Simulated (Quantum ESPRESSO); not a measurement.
# YPt seen along its three axes

YPt, orthorhombic, space group Pnma (No. 62); a = 6.792 Å, b = 4.463 Å and c = 5.462 Å. Cell and atoms were relaxed with PBEsol with D3(BJ) dispersion in Quantum ESPRESSO.

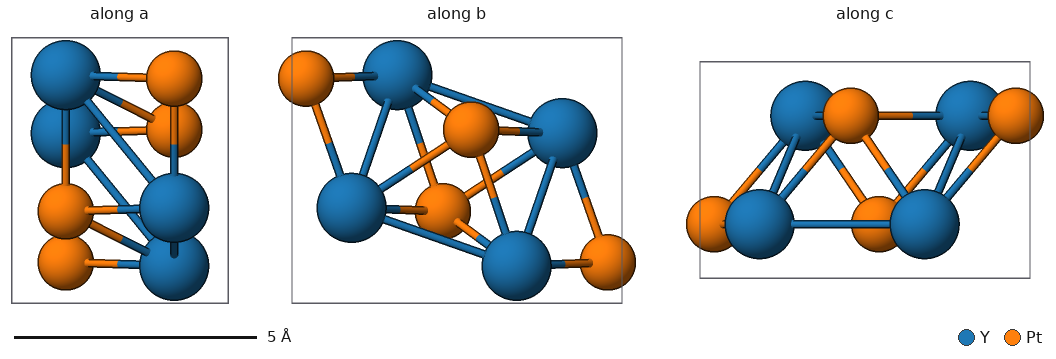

All three outlines are rectangles: b and c (4.46 by 5.46 Å) down a, a and c (6.79 by 5.46 Å) down b and a and b (6.79 by 4.46 Å) down c.

The structure is taken as given: this run doesn't tell whether it is the form that the compound takes at room conditions.

Measured cost: 18 min on 4 MPI ranks of Arm Neoverse V1, shared host (Quantum ESPRESSO's pw.x, cell relaxation, PBEsol+D3(BJ), YPt, 8 atoms, k-mesh 4×6×4, cutoff 612.3 eV).

[This study's Quantum ESPRESSO runs used version 7.5.]
